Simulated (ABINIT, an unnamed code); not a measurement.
# SiC (Moissanite 3C): the gap against temperature

Aim: how phonons shift the band gap of SiC (Moissanite 3C), at zero temperature and above.

Program: ABINIT 10.8.3. Level of theory: DFT LDA, scalar-relativistic, plane waves, PseudoDojo norm-conserving pseudopotentials. Results are calculated unless marked as measured.

**What experiment says.**

“On melting of silicon carbide under pressure” (2012, arxiv:1210.3244) quotes from earlier work for SiC, 3C polytype (zincblende) (single crystals from silicon oxide and carbon black reaction at 2800 K, annealed in air): lattice constant a (a of cubic 3C-SiC starting crystals) 4.357 Å [Starting-material characterisation; no method, uncertainty or temperature given].

For SiC, cubic 3C zincblende (literature value), “Insight into the structural, elastic and electronic properties of a new orthorhombic 6O-SiC polytype” (2020, pmc:7200658) quotes earlier work: band gap (indirect gap) 2.4 eV [literature value; measurement temperature and method not stated].

For SiC, 3C (beta, cubic zinc blende) (literature average; scatter up to 0.2), “Infrared properties of SiC particles” (1999, arxiv:astro-ph/9903031) quotes earlier work: ε∞ (high-frequency dielectric constant) 6.49 [average of published experimental values; polytype label garbled in the row, 3C inferred …].

“The effects of helium, strontium, and silver triple ions implanted into SiC” (2023, pmc:10585298) reports for SiC, zincblende 3C (polycrystalline, some 6H present), by Raman spectroscopy, 532 nm (un-implanted polycrystalline wafer, mainly 3C with some 6H): Raman mode (TO, upper component of the split transverse peak) about 794.3 cm⁻¹ [polycrystalline mixed 3C/6H wafer; TO peak is split, unlike ideal 3C].

“Optical properties of silicon carbide for astrophysical applications I. New laboratory infrared reflectance spectra and optical constants” (2008, arxiv:0803.1210) reports for SiC, 3C (zinc blende), by FTIR reflectance, classical dispersion analysis (high-purity CVD 3C-SiC wafer, 292 K): infrared mode (TO at Gamma) about 797.5 cm⁻¹ [TO position from reflectance band and dispersion fit; imperfect surface polish].

This is a report of a sequence of runs, with most program output left out.

**1. Starting point**

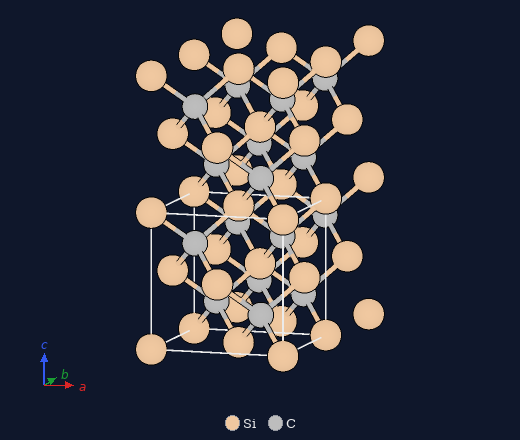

The starting structure, seen slightly off an axis (silicon light orange, carbon light grey). 1×2×2 cells are drawn. This picture shows the conventional cell, with its axes. Bonds to atoms that aren't drawn are left out. Some periodic images of atoms are drawn too.

**2. A probe with smearing**

A first run with smearing and empty bands tells whether the crystal has a gap, which decides between fixed occupations and smearing later on.

Input file probe.abi:

```
# ground state
tolvrs 1.0d-08
prtden 1
prtwf 1
prtpot 1

# basis, mesh and filling
ecut 37.0
ngkpt 8 8 8
nshiftk 1
shiftk 0.0 0.0 0.0
istwfk *1
occopt 7
tsmear 0.005
nband 9
nstep 100
diemac 9.0
prtebands 0
prtgsr 0
useylm 1

# cell and atoms
acell 3*1.0 Angstrom
rprim 
    0.0 2.179 2.179
    2.179 0.0 2.179
    2.179 2.179 0.0
ntypat 2
znucl 14 6
natom 2
typat 1 2
xred 
    0.0 0.0 0.0
    0.25 0.25 0.25
pp_dirpath "./pseudo"
pseudos "Si.upf, C.upf"
```

Run with:

```bash
$ OMP_NUM_THREADS=1 mpirun -n 4 abinit probe.abi > probe.log
```

Wall time 3.9 s (4 MPI ranks of Arm Neoverse V1, shared host).

Read from the output:

```
volume per atom   : 10.35 Å³
pressure          : -5.208 GPa
gap on the k-mesh : 1.327 eV
```

A gap of 1.3 eV opens on this mesh, so the crystal is taken as an insulator; the printed pressure holds the stress of the finite basis too.

**3. Relaxing the cell and atoms**

The harmonic expansion needs vanishing forces, and a free crystal bears no stress, so cell and atoms are brought to rest. Stress is more sensitive to the basis than forces are: the last 3 Ha under the cutoff are smoothed with ecutsm, and the cutoff is raised above that of the later runs.

Input file relax.abi:

```
# relaxation
ionmov 2
optcell 2
dilatmx 1.08
ntime 40
tolmxf 1.0d-05
tolvrs 1.0d-14
prtwf 0
prtden 0
chksymtnons 0

# basis, mesh and filling
ecut 46.0
ecutsm 3.0
ngkpt 10 10 10
nshiftk 1
shiftk 0.0 0.0 0.0
istwfk *1
occopt 1
nband 4
nstep 100
diemac 9.0
prtebands 0
prtgsr 0
useylm 1

# cell and atoms
acell 3*1.0 Angstrom
rprim 
    0.0 2.179 2.179
    2.179 0.0 2.179
    2.179 2.179 0.0
ntypat 2
znucl 14 6
natom 2
typat 1 2
xred 
    0.0 0.0 0.0
    0.25 0.25 0.25
pp_dirpath "./pseudo"
pseudos "Si.upf, C.upf"
```

Run with:

```bash
$ OMP_NUM_THREADS=1 mpirun -n 4 abinit relax.abi > relax.log
```

Run time: 18 s. Hardware: 4 MPI ranks; 73 s of CPU time.

The steps of the relaxation:

```
step  energy less that of the first step (eV)  largest force (eV/Å)  volume (Å³)
   1                                   0.0000                0.0000        20.69
   2                                  -0.0063                0.0000        20.38
   3                                  -0.0071                0.0000        20.23
   4                                  -0.0071                0.0000        20.24
```

| conventional cell, symmetrised | before | after | change |
| --- | --- | --- | --- |
| a (Å) | 4.358 | 4.326 | -0.7 % |
| b (Å) | 4.358 | 4.326 | -0.7 % |
| c (Å) | 4.358 | 4.326 | -0.7 % |
| volume (Å³/atom) | 10.35 | 10.12 | -2.2 % |

Final coordinates:

```
Si C
1.0
     0.00000    2.16286    2.16286
     2.16286    0.00000    2.16286
     2.16286    2.16286    0.00000
Si C
1 1
Direct
  0.00000 0.00000 0.00000
  0.25000 0.25000 0.25000
```

Numbers from this step:

```
volume per atom : 10.12 Å³
pressure        : -3.34e-4 GPa
```

The volume changes by -2.2 % in this run and stands -2.2 % from the first cell.

**4. Ground state**

The response is built on these wavefunctions, so the potential is converged far more tightly than an energy would need.

Input file gs.abi:

```
# ground state
tolvrs 1.0d-16
prtden 1
prtwf 1
prtpot 1

# basis, mesh and filling
ecut 37.0
ngkpt 12 12 12
nshiftk 1
shiftk 0.0 0.0 0.0
istwfk *1
occopt 1
nband 4
nstep 100
diemac 9.0
prtebands 0
prtgsr 0
useylm 1

# cell and atoms
acell 3*1.0 Angstrom
rprim 
    0.0 2.162860716 2.162860716
    2.162860716 0.0 2.162860716
    2.162860716 2.162860716 0.0
ntypat 2
znucl 14 6
natom 2
typat 1 2
xred 
    0.0 0.0 0.0
    0.25 0.25 0.25
pp_dirpath "./pseudo"
pseudos "Si.upf, C.upf"
```

Run with:

```bash
$ OMP_NUM_THREADS=1 mpirun -n 4 abinit gs.abi > gs.log
```

It took 4.6 s on 4 MPI ranks.

This step gave:

```
pressure : -0.3440 GPa
```

The cell stands at -0.34 GPa: the relaxation ran with a smoothed and higher cutoff and on another k mesh.

**5. Empty bands**

Empty bands on the ground state's density check that the gap assumed so far is there in this cell.

Input file gap.abi:

```
# empty bands on the ground state's density
iscf -2
getden_filepath "gso_DEN"
tolwfr 1.0d-12
nbdbuf 2
prtwf 0

# basis, mesh and filling
ecut 37.0
ngkpt 12 12 12
nshiftk 1
shiftk 0.0 0.0 0.0
istwfk *1
occopt 1
nband 8
nstep 100
diemac 9.0
prtebands 0
prtgsr 0
useylm 1

# cell and atoms
acell 3*1.0 Angstrom
rprim 
    0.0 2.162860716 2.162860716
    2.162860716 0.0 2.162860716
    2.162860716 2.162860716 0.0
ntypat 2
znucl 14 6
natom 2
typat 1 2
xred 
    0.0 0.0 0.0
    0.25 0.25 0.25
pp_dirpath "./pseudo"
pseudos "Si.upf, C.upf"
```

Run with:

```bash
$ OMP_NUM_THREADS=1 mpirun -n 4 abinit gap.abi > gap.log
```

The job ended after 4.2 s (4 MPI ranks; 17 s of CPU time).

Numbers from this step:

```
gap on the k-mesh : 1.311 eV
```

In this cell the gap on the mesh is 1.3 eV, indirect (smallest direct 4.6 eV), so fixed occupations hold.

**6. Linear response at Γ**

The derivative of the wavefunctions by k comes first, since the response to a field is built on it; then the field and the displacements that symmetry doesn't supply are solved at q = 0.

It reads the wavefunctions written in step 4.

Input file dfpt_gamma.abi:

```
ndtset 2

# common to the responses
getwfk_filepath "gso_WFK"
kptopt 2
nqpt 1
qpt 0.0 0.0 0.0
asr 0
chneut 0

# d/dk
rfelfd1 2
rfdir1 1 1 1
iscf1 -3
tolwfr1 1.0d-20

# displacements, field
rfphon2 1
rfatpol2 1 2
rfdir2 1 1 1
rfelfd2 3
getddk2 1
tolvrs2 1.0d-10
prtwf2 0
prtpot2 1

# basis, mesh and filling
ecut 37.0
ngkpt 12 12 12
nshiftk 1
shiftk 0.0 0.0 0.0
istwfk *1
occopt 1
nband 4
nstep 100
diemac 9.0
prtebands 0
prtgsr 0
useylm 1

# cell and atoms
acell 3*1.0 Angstrom
rprim 
    0.0 2.162860716 2.162860716
    2.162860716 0.0 2.162860716
    2.162860716 2.162860716 0.0
ntypat 2
znucl 14 6
natom 2
typat 1 2
xred 
    0.0 0.0 0.0
    0.25 0.25 0.25
pp_dirpath "./pseudo"
pseudos "Si.upf, C.upf"
```

Run with:

```bash
$ OMP_NUM_THREADS=1 mpirun -n 4 abinit dfpt_gamma.abi > dfpt_gamma.log
```

Elapsed: 2.3 min, on 4 MPI ranks; 9.1 min of CPU time.

Read from the output:

- miss of the charge sum rule: 0.001506 e
- largest acoustic frequency at the zone centre before the sum rule: 0.44 cm⁻¹
- highest optical zone-centre mode (no LO-TO term): 798.0 cm⁻¹
- lowest optical zone-centre mode: 798.0 cm⁻¹
- mean high-frequency dielectric constant: 6.88
- largest Born charge in size (third of the trace): 2.723 e

Born charge (rows field, columns displacement), before the sum rule (e), principal values of the symmetric part by kind of site:

```csv
atom,atoms with these values,low,middle,high,mean
Si1,1,2.72,2.72,2.72,2.72
C2,1,-2.72,-2.72,-2.72,-2.72
```

In full for Si1:

```
2.72 0.00 0.00
0.00 2.72 0.00
0.00 0.00 2.72
```

High-frequency dielectric tensor:

```
6.88 0.00 0.00
0.00 6.88 0.00
0.00 0.00 6.88
```

The acoustic modes at Γ come out as far as 0.4 cm⁻¹ from zero, where they should vanish, a small numerical error; the Born charges miss their sum rule by 0.0015 e, which is good.

**7. Linear response on the mesh**

Linear response treats each wavevector of the 4×4×4 mesh in the unit cell; the first-order potentials are kept for the electron-phonon matrix elements.

Input file dfpt_q.abi:

```
ndtset 7

# wavevectors
qpt1 0.25 0.0 0.0
qpt2 0.5 0.0 0.0
qpt3 0.25 0.25 0.0
qpt4 0.5 0.25 0.0
qpt5 -0.25 0.25 0.0
qpt6 0.5 0.5 0.0
qpt7 -0.25 0.5 0.25

# displacements
getwfk_filepath "gso_WFK"
getwfq_filepath "gso_WFK"
kptopt 3
nqpt 1
rfphon 1
rfatpol 1 2
rfdir 1 1 1
tolvrs 1.0d-10
prtwf 0
prtpot 1

# basis, mesh and filling
ecut 37.0
ngkpt 12 12 12
nshiftk 1
shiftk 0.0 0.0 0.0
istwfk *1
occopt 1
nband 4
nstep 100
diemac 9.0
prtebands 0
prtgsr 0
useylm 1

# cell and atoms
acell 3*1.0 Angstrom
rprim 
    0.0 2.162860716 2.162860716
    2.162860716 0.0 2.162860716
    2.162860716 2.162860716 0.0
ntypat 2
znucl 14 6
natom 2
typat 1 2
xred 
    0.0 0.0 0.0
    0.25 0.25 0.25
pp_dirpath "./pseudo"
pseudos "Si.upf, C.upf"
```

Run with:

```bash
$ OMP_NUM_THREADS=1 mpirun -n 4 abinit dfpt_q.abi > dfpt_q.log
```

Wall time 25 min (4 MPI ranks); 1.7 h of CPU time.

This step gave:

```yaml
lowest_mode_on_the_q_mesh_acoustic_ones_at_the_zone_centre_apart: 196.8 cm⁻¹
```

Frequencies (cm⁻¹) before the sum rule at the irreducible wavevectors but Γ, which is solved apart; negative means imaginary. Frequencies by wavevector:

| q (fractions) | star | mode 1 | mode 2 | mode 3 | mode 4 | mode 5 | mode 6 |
| --- | --- | --- | --- | --- | --- | --- | --- |
| 0.25 0 0 | 8 | 196.8 | 196.8 | 406.4 | 784.4 | 784.4 | 926.2 |
| 0.5 0 0 | 4 | 260.5 | 260.5 | 615.5 | 772.7 | 772.7 | 841.4 |
| 0.25 0.25 0 | 6 | 276.4 | 276.4 | 401.9 | 783.2 | 783.2 | 929.3 |
| 0.5 0.25 0 | 24 | 328.6 | 405.6 | 544.2 | 769.3 | 777.1 | 864 |
| -0.25 0.25 0 | 12 | 288.8 | 399.4 | 489.1 | 765.7 | 788.5 | 881.8 |
| 0.5 0.5 0 | 3 | 366.3 | 366.3 | 634.6 | 768.6 | 768.6 | 830.3 |
| -0.25 0.5 0.25 | 6 | 402.8 | 464.1 | 537.8 | 743.9 | 780.1 | 860.8 |

**8. Dispersion**

anaddb transforms the dynamical matrices to force constants, with the dipole-dipole part treated apart, and back along the path; points of the mesh come back as solved, but for the sum rule and, in polar crystals, the LO-TO term at Γ; the rest is interpolation.

Input file anaddb.abi:

```
ddb_filepath "all_DDB"
output_file "anaddb.abo"
outdata_prefix "anaddb"
ifcflag 1
ngqpt 4 4 4
nqshft 1
q1shft 0.0 0.0 0.0
asr 1
chneut 1
dipdip 1
dipquad 0
quadquad 0
enunit 0
eivec 0
nph1l 62
qph1l 
    -5.0d-06 -5.0d-06 0.0 1.0
    -0.05 -0.05 0.0 1.0
    -0.1 -0.1 0.0 1.0
    -0.15 -0.15 0.0 1.0
    -0.2 -0.2 0.0 1.0
    -0.25 -0.25 0.0 1.0
    -0.3 -0.3 0.0 1.0
    -0.35 -0.35 0.0 1.0
    -0.4 -0.4 0.0 1.0
    -0.45 -0.45 0.0 1.0
    -0.5 -0.5 0.0 1.0
    -0.4875 -0.4875 0.025 1.0
    -0.475 -0.475 0.05 1.0
    -0.4625 -0.4625 0.075 1.0
    -0.45 -0.45 0.1 1.0
    -0.4375 -0.4375 0.125 1.0
    -0.425 -0.425 0.15 1.0
    -0.4125 -0.4125 0.175 1.0
    -0.4 -0.4 0.2 1.0
    -0.3875 -0.3875 0.225 1.0
    -0.375 -0.375 0.25 1.0
    -0.375 0.0 0.375 1.0
    -0.3375 0.0 0.3375 1.0
    -0.3 0.0 0.3 1.0
    -0.2625 0.0 0.2625 1.0
    -0.225 0.0 0.225 1.0
    -0.1875 0.0 0.1875 1.0
    -0.15 0.0 0.15 1.0
    -0.1125 0.0 0.1125 1.0
    -0.075 0.0 0.075 1.0
    -0.0375 0.0 0.0375 1.0
    0.0 0.0 5.0d-06 1.0
    0.0 0.0 0.05 1.0
    0.0 0.0 0.1 1.0
    0.0 0.0 0.15 1.0
    0.0 0.0 0.2 1.0
    0.0 0.0 0.25 1.0
    0.0 0.0 0.3 1.0
    0.0 0.0 0.35 1.0
    0.0 0.0 0.4 1.0
    0.0 0.0 0.45 1.0
    0.0 0.0 0.5 1.0
    -0.05 -0.025 0.475 1.0
    -0.1 -0.05 0.45 1.0
    -0.15 -0.075 0.425 1.0
    -0.2 -0.1 0.4 1.0
    -0.25 -0.125 0.375 1.0
    -0.3 -0.15 0.35 1.0
    -0.35 -0.175 0.325 1.0
    -0.4 -0.2 0.3 1.0
    -0.45 -0.225 0.275 1.0
    -0.5 -0.25 0.25 1.0
    -0.5 -0.275 0.225 1.0
    -0.5 -0.3 0.2 1.0
    -0.5 -0.325 0.175 1.0
    -0.5 -0.35 0.15 1.0
    -0.5 -0.375 0.125 1.0
    -0.5 -0.4 0.1 1.0
    -0.5 -0.425 0.075 1.0
    -0.5 -0.45 0.05 1.0
    -0.5 -0.475 0.025 1.0
    -0.5 -0.5 0.0 1.0
```

Input file mrgddb.in:

```
all_DDB
merged
8
dfpt_gammao_DS2_DDB
dfpt_qo_DS1_DDB
dfpt_qo_DS2_DDB
dfpt_qo_DS3_DDB
dfpt_qo_DS4_DDB
dfpt_qo_DS5_DDB
dfpt_qo_DS6_DDB
dfpt_qo_DS7_DDB
```

Run with:

```bash
$ mrgddb < mrgddb.in > mrgddb.log
$ OMP_NUM_THREADS=1 anaddb anaddb.abi > anaddb.log
```

Run time: 0.75 s. Hardware: 1 thread.

Read from the output:

```yaml
lowest_frequency_on_the_path: 0 cm⁻¹
```

Anaddb, dipole-dipole term. Phonon branches along the path, in cm⁻¹:

| point | branch 1 | branch 2 | branch 3 | branch 4 | branch 5 | branch 6 |
| --- | --- | --- | --- | --- | --- | --- |
| Γ | 0 | 0 | 0 | 798 | 798 | 974 |
| X | 366 | 366 | 635 | 769 | 769 | 830 |
| U | 353 | 447 | 568 | 760 | 763 | 862 |
| jump to K | 353 | 447 | 568 | 760 | 763 | 862 |
| Γ | 0 | 0 | 0 | 798 | 798 | 974 |
| L | 260 | 260 | 616 | 773 | 773 | 841 |
| W | 403 | 464 | 538 | 744 | 780 | 861 |
| X | 366 | 366 | 635 | 769 | 769 | 830 |

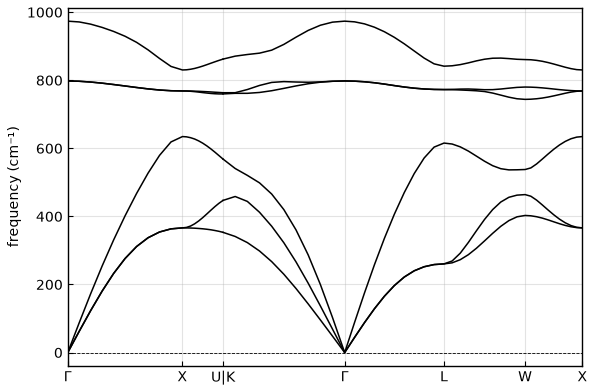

Phonon branches along the path.

All branches are real along the path.

**9. Sums over the zone**

Sums over the zone need many more wavevectors than were solved, so the interpolation is sampled on a dense mesh.

Input file anaddb.abi:

```
ddb_filepath "all_DDB"
output_file "anaddb.abo"
outdata_prefix "anaddb"
ifcflag 1
ngqpt 4 4 4
nqshft 1
q1shft 0.0 0.0 0.0
asr 1
chneut 1
dipdip 1
dipquad 0
quadquad 0
prtdos 2
ng2qpt 18 18 18
dosdeltae 4.5563e-06
ntemper 11
temperinc 100.0
tempermin 0.0
```

Run with:

```bash
$ OMP_NUM_THREADS=1 anaddb anaddb.abi > anaddb.log
```

It took 6.5 s on 1 thread.

Read from the output:

| Property | Result |
| --- | --- |
| share of modes beyond 3i cm⁻¹ on the dense interpolated mesh | 0 |
| zero-point energy per atom | 111.4 meV |
| heat capacity at 300 K | 13.40 J/(mol atoms K) |
| vibrational entropy at 300 K | 8.4 J/(mol atoms K) |

The phonon density of states has structure finer than the step of the table below, so its rows give means over 100 cm⁻¹, whole bins alone (the curve runs from 0 to 1020 cm⁻¹). Peaks (cm⁻¹: height): 366.0: 0.0146, 774.0: 0.106, 864.0: 0.0389.

Tetrahedra. Phonon density of states against wavenumber; means over each step:

```csv
wavenumber (cm⁻¹),phonon density of states (1/cm⁻¹/cell)
100,4.5e-4
200,0.00243
300,0.00930
400,0.00923
500,0.00534
600,0.00324
700,1.6e-4
800,0.0203
900,0.00924
```

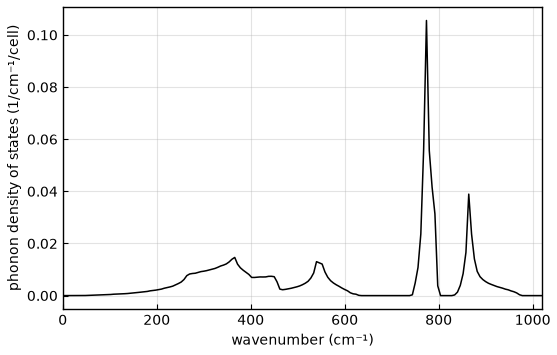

Phonon density of states, plotted against wavenumber.

Harmonic thermodynamic functions per atom, summed over the density of states scaled to three modes an atom; melting is ignored. Thermodynamic functions:

| T (K) | F_vib (meV/atom) | S (J/mol-atom/K) | C_V (J/mol-atom/K) |
| --- | --- | --- | --- |
| 0 | 111.4 | 0 | 0 |
| 50 | 111.3 | 0.066 | 0.242 |
| 100 | 111.2 | 0.723 | 2.183 |
| 200 | 108.9 | 4.045 | 8.166 |
| 300 | 102.5 | 8.4 | 13.4 |
| 400 | 91.46 | 12.78 | 16.98 |
| 500 | 76.08 | 16.84 | 19.26 |
| 600 | 56.7 | 20.49 | 20.74 |
| 700 | 33.74 | 23.77 | 21.73 |
| 800 | 7.55 | 26.71 | 22.42 |
| 900 | -21.54 | 29.39 | 22.91 |
| 1000 | -53.27 | 31.82 | 23.27 |

At 300 K the heat capacity has reached 54 % of the Dulong-Petit value.

**10. Modes with the sum rule**

anaddb reads the merged derivatives, imposes the acoustic sum rule and charge neutrality, and adds the LO-TO term along chosen directions.

Input file anaddb.abi:

```
ddb_filepath "gamma_DDB"
output_file "anaddb.abo"
outdata_prefix "anaddb"
asr 1
chneut 1
enunit 2
eivec 1
nph1l 1
qph1l 0.0 0.0 0.0 1.0
dieflag 1
nph2l 3
qph2l 
    1.0 0.0 0.0 0.0
    0.0 0.0 1.0 0.0
    1.0 1.0 1.0 0.0
```

Input file mrgddb.in:

```
gamma_DDB
merged
2
dfpt_gammao_DS2_DDB
gso_DDB
```

Run with:

```bash
$ mrgddb < mrgddb.in > mrgddb.log
$ OMP_NUM_THREADS=1 anaddb anaddb.abi > anaddb.log
```

Wall time 0.5 s (1 thread).

Numbers from this step:

- mean static dielectric constant: 10.24
- highest mode moved by the LO-TO term: 973.7 cm⁻¹

No LO-TO term; unit eigenvectors of the mass-weighted matrix, from anaddb's displacements. Modes at Γ, with each element's share of the kinetic energy:

```csv
mode,frequency (cm⁻¹),symmetry,Si %,C %
1,0.0,acoustic,70,30
2,0.0,acoustic,70,30
3,0.0,acoustic,70,30
4,798.0,T2,30,70
5,798.0,T2,30,70
6,798.0,T2,30,70
```

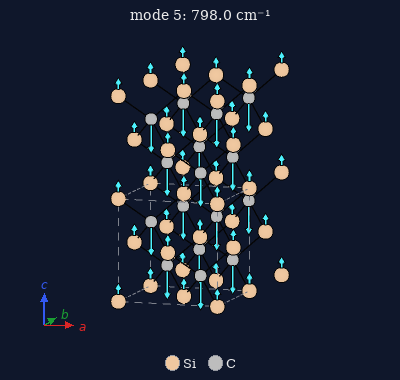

Displacement patterns of mode 5 at Γ; arrows are exaggerated. Bonds to atoms that aren't drawn are left out. 1×2×2 conventional cells are drawn. Some periodic images of atoms are drawn too.

Trace of the oscillator strength, degenerate modes summed. Lines of the infrared spectrum (strongest = 100):

| position (cm⁻¹) | lines merged | IR intensity, relative |
| --- | --- | --- |
| 798 | 3 | 100 |

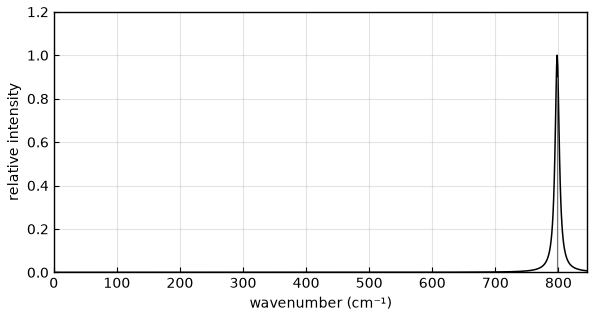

The infrared spectrum, broadened with Lorentzians of width 8 cm⁻¹; bars mark the lines.

Static dielectric tensor (ions relaxed, fixed cell):

```
10.24  0.00  0.00
 0.00 10.24  0.00
 0.00  0.00 10.24
```

**11. Levels on a dense mesh**

The self-energy needs states at k+q for every q of the fine mesh, and a few empty bands; the higher ones come from a Sternheimer equation.

Input file nscf.abi:

```
# bands on a dense mesh
iscf -2
getden_filepath "gso_DEN"
tolwfr 1.0d-16
nbdbuf 2
prtwf 1

# basis, mesh and filling
ecut 37.0
ngkpt 12 12 12
nshiftk 1
shiftk 0.0 0.0 0.0
istwfk *1
occopt 1
nband 12
nstep 100
diemac 9.0
prtebands 0
prtgsr 0
useylm 1

# cell and atoms
acell 3*1.0 Angstrom
rprim 
    0.0 2.162860716 2.162860716
    2.162860716 0.0 2.162860716
    2.162860716 2.162860716 0.0
ntypat 2
znucl 14 6
natom 2
typat 1 2
xred 
    0.0 0.0 0.0
    0.25 0.25 0.25
pp_dirpath "./pseudo"
pseudos "Si.upf, C.upf"
```

Run with:

```bash
$ OMP_NUM_THREADS=1 mpirun -n 4 abinit nscf.abi > nscf.log
```

Elapsed: 6.6 s, on 4 MPI ranks; 26 s of CPU time.

**12. Band edges against temperature**

Fan and Debye-Waller terms are first summed on the solved q mesh alone.

Input file zpr.abi:

```
# electron-phonon self-energy
optdriver 7
eph_task 4
getwfk_filepath "nscfo_WFK"
getddb_filepath "all_DDB"
getdvdb_filepath "all_DVDB"
getpot_filepath "gso_POT"
eph_stern 1
ddb_ngqpt 4 4 4
eph_ngqpt_fine 4 4 4
eph_intmeth 1
zcut 0.1 eV
tmesh 0.0 100.0 7
gw_qprange 0
symsigma 1
eph_np_pqbks 1 4 1 1 1
dipquad 0
quadquad 0
prtphdos 0
ph_nqpath 0

# basis, mesh and filling
ecut 37.0
ngkpt 12 12 12
nshiftk 1
shiftk 0.0 0.0 0.0
istwfk *1
occopt 1
nband 10
nstep 100
diemac 9.0
prtebands 0
prtgsr 0
useylm 1

# cell and atoms
acell 3*1.0 Angstrom
rprim 
    0.0 2.162860716 2.162860716
    2.162860716 0.0 2.162860716
    2.162860716 2.162860716 0.0
ntypat 2
znucl 14 6
natom 2
typat 1 2
xred 
    0.0 0.0 0.0
    0.25 0.25 0.25
pp_dirpath "./pseudo"
pseudos "Si.upf, C.upf"
```

Run with:

```bash
$ OMP_NUM_THREADS=1 mpirun -n 4 abinit zpr.abi > zpr.log
```

Elapsed: 3.3 s, on 4 MPI ranks; 13 s of CPU time.

Numbers from this step:

| Item | Value |
| --- | --- |
| Kohn-Sham gap on the mesh | 1.31 eV |
| zero-point shift of the gap | -114 meV |
| shift of the gap at 300 K | -130 meV |

At zero temperature. Terms at the band edges:

```
             edge  k (fractions)  Kohn-Sham level (eV)  Fan (meV)  Debye-Waller (meV)  sum (meV)      Z
      valence top          0 0 0                 7.338      -1381                1457         76  0.934
conduction bottom      0.5 0.5 0                 8.648       -109                  71        -38  1.018
```

Electron-phonon part alone, no thermal expansion. Table of change of the gap by temperature:

| temperature (K) | on the mass shell (meV) | linearised quasiparticle (meV) |
| --- | --- | --- |
| 0 | -114 | -110 |
| 100 | -114 | -110 |
| 200 | -119 | -114 |
| 300 | -130 | -124 |
| 400 | -144 | -137 |
| 500 | -161 | -152 |
| 600 | -180 | -168 |

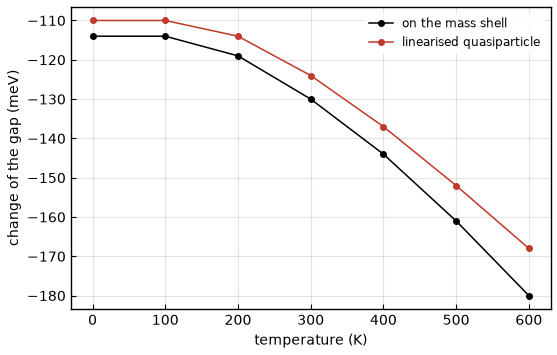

Change of the gap against temperature.

At 0 K, on the mass shell, the valence top moves by +76 meV and the conduction bottom by -38 meV; Fan and Debye-Waller terms largely cancel.

[end of part 1 of 2]

[Host names and launcher messages were left out of these logs when they were recorded.]

[Logs are printed without paths, hosts, clocks, repeated set-up lines and the standing remarks that a program may print on its own settings, such as how far it seeks lower states.]

[Hosts, paths, dates, database ids (printed as entryN), source tags and the programs' standing remarks are cut or masked in the printed files.]
